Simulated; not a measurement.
# Single-point calculation of CuNH3Cl

CuNH3Cl, SMILES [NH3+][Cu-][Cl], computed with RKS PBE/def2-SVPD.

Some settings of this run were made unusual or wrong on purpose. The geometry comes from this level: PBE0-D4/def2-TZVP. Figures and captions count atoms from 1; the log counts them from 0 in places.

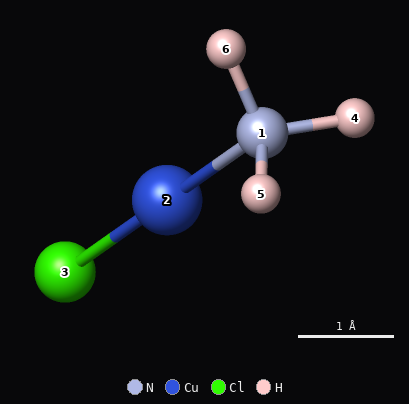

**Figure 1.** The structure as given in the input (ball-and-stick view, seen at a tilt; atoms are numbered from 1 in the order of the input). Sticks mark near contacts. Bond lengths as drawn: Cl–Cu 2.08 Å, Cu–N 1.94 Å and H–N 1.02 Å.

## Input
```yaml
crystal:
  periodic: [false, false, false]
  atoms:
    - {symbol: N, position_ang: [-0.765597, -0.020188, 0.226605]}
    - {symbol: Cu, position_ang: [1.089339, 0.003573, -0.335861]}
    - {symbol: Cl, position_ang: [3.080324, 0.027489, -0.939660]}
    - {symbol: H, position_ang: [-1.161377, -0.952509, 0.159009]}
    - {symbol: H, position_ang: [-1.335360, 0.594284, -0.346305]}
    - {symbol: H, position_ang: [-0.865329, 0.283353, 1.190112]}
basis:
  gaussian: {orbitals: def2-SVPD, final_grid: {core_spheres: 1, valence_spheres: 1, degree: 3}}
hamiltonian: {xc: {name: PBE}}
output: {forces: true}
```

Run on 4 threads of Arm Neoverse V2, 23 GiB of memory available, shared host.

Run as:
```bash
dft run in.yaml --threads 4 --pin off --events-out ev --progress --plain --max-ram 10444MiB
```

## What the program printed
```
Functional definition: PBE
  name "PBE"
  cite "Perdew, Burke & Ernzerhof, Phys. Rev. Lett. 77, 3865 (1996) doi:10.1103/PhysRevLett.77.3865"
  parent pbe
  parameter kappa = 0.804
  parameter beta = 0.06672455060314922
  exchange = pbe_x(kappa = kappa, mu = beta*pi^2/3)
  correlation = pbe_c(beta = beta)
1043 factors; their error is unknown
mean field evaluation 1: about -58672.6990 eV, gradient 6.3e1 eV
mean field evaluation 2: about -58170.5510 eV, gradient 4.8e2 eV
mean field evaluation 4: about -58678.3165 eV, gradient 4.0e1 eV
mean field evaluation 8: about -58680.4050 eV, gradient 9.5e-2 eV
mean field evaluation 16: about -58802.4873 eV, gradient 2.3e0 eV
mean field evaluation 32: about -58877.1394 eV, gradient 1.5e1 eV
mean field evaluation 64: about -58743.1012 eV, gradient 2.3e2 eV
mean field evaluation 96: about -58882.5051 eV, gradient 3.2e1 eV
a density is far from that of the atoms, so the factors are made again for it
1261 factors; integrals over basis functions are off by at most 3.1e-5 eV
mean field evaluation 128: about -58889.1479 eV, gradient 3.9e1 eV
mean field evaluation 160: about -58894.3866 eV, gradient 4.3e-1 eV
mean field evaluation 192: about -58824.0660 eV, gradient 1.5e2 eV
mean field evaluation 224: about -58855.6431 eV, gradient 1.1e2 eV
mean field -58894.38963792 eV, -2164.3288991423 hartree, gradient 2.4e-5 eV, S^2 0.000000; 3 other end points of the search recorded, 0 dependent functions left out
the calculation of the forces begins
reference -58894.38973839 eV, -2164.3289028347 hartree; 28, 28 occupied and 77, 77 virtual orbitals, 1261 factors
Total energy: -58894.38973839 eV, -2164.3289028347 hartree
Atom 0 at    -0.765597    -0.020188     0.226605 Å, force   -96.914786    70.582166    45.113279 eV/Å
Atom 1 at     1.089339     0.003573    -0.335861 Å, force     6.814450    14.998265    -1.078620 eV/Å
Atom 2 at     3.080324     0.027489    -0.939660 Å, force    55.299591   -16.571664   -19.345549 eV/Å
Atom 3 at    -1.161377    -0.952509     0.159009 Å, force    23.274015    10.684963    -4.702659 eV/Å
Atom 4 at    -1.335360     0.594284    -0.346305 Å, force    -0.976810   -35.078682   -32.454211 eV/Å
Atom 5 at    -0.865329     0.283353     1.190112 Å, force    12.503540   -44.615047    12.467761 eV/Å
Dipole moment:     2.154029    -1.148757    -0.928682 e Å
```

## Outcome

| quantity | value |
| --- | --- |
| outcome | converged |
| total energy | −58894.3897 eV |
| SCF solution under orbital rotations | stable |
| largest force (length of the vector) | 128.100 eV/Å |
| dipole moment | 12.55 D |
| wall time | 8 s (CPU time 26 s) |
| peak memory | 0.22 GiB |

A setting was made wrong on purpose: grid. The run converged all the same; its numbers are those of the faulty input and shouldn't be used.
